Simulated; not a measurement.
# MnNiSi: crystal structure

MnNiSi (space group Pnma, No. 62), with a = 5.655 Å, b = 3.494 Å and c = 6.760 Å. Cell and atoms were relaxed with PBEsol with D3(BJ) dispersion.

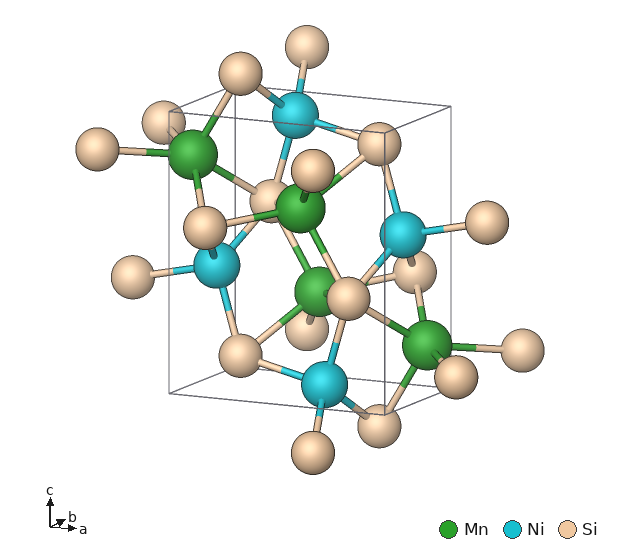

The frame is the conventional cell. Atoms beyond the cell are drawn where they complete the neighbours of those inside.

Around each Mn lie five Si, at the corners of a square pyramid, 2.41–2.50 Å away. Each Ni has four Si neighbours, 2.21–2.26 Å away, at the corners of a distorted tetrahedron. The MnSi₅ square pyramids share edges and corners with one another. The NiSi₄ tetrahedra share edges and corners with one another. Each Si is bound to five Mn and four Ni. The bonds link all atoms into one three-dimensional net.

The conventional cell holds 4 formula units in 133.6 Å³, which makes a density of 7.05 g/cm³. The run says nothing on whether this crystal structure is the stable one.

Cost of the run (cell relaxation, PBEsol+D3(BJ), spin-polarised, MnSiNi, 12 atoms, k-mesh 6×8×6, cutoff 420 eV): 5.5 min of wall time on 8 threads of Arm Neoverse N1, shared host.
